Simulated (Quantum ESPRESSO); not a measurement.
# Electron bands of RbNO₃

RbNO₃ in the trigonal space group R3m; a = 5.639 Å and c = 10.381 Å. The bands below were taken from a PBEsol calculation with spin–orbit coupling by Quantum ESPRESSO (a plane-wave cutoff of 1143 eV and 6 × 6 × 6 k-points). Dots are the computed points. Zero is the top of the valence band.

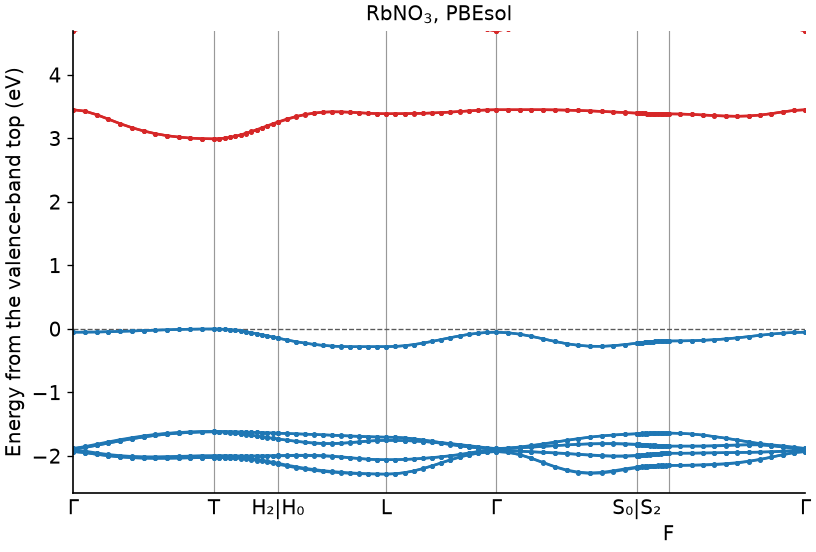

**Where on the path is the highest filled state?** At T.

**Where does the lowest empty state lie?** At T.

**Is the gap on this path direct, and how large is it?** Direct, 2.99 eV.

Gaps from PBEsol tend to fall short of measured ones, often by a third or more. The structure is taken as given: this run doesn't tell whether it is the form that the compound takes at room conditions.

Measured cost of this study's runs, whether or not they are used above (Quantum ESPRESSO's pw.x, PBEsol, spin-orbit, RbNO3, 5 atoms, cutoff 1142.9 eV), all on 4 MPI ranks of Arm Neoverse V1, shared host:

| run | k-mesh | wall time |
| --- | --- | --- |
| SCF | 6×6×6 | 2.6 min |
| bands at fixed density | – | 5.8 min |

Each time is that of one step. Some steps read the files of earlier runs, which need not all be listed here.

[This study's Quantum ESPRESSO runs used version 7.5.]
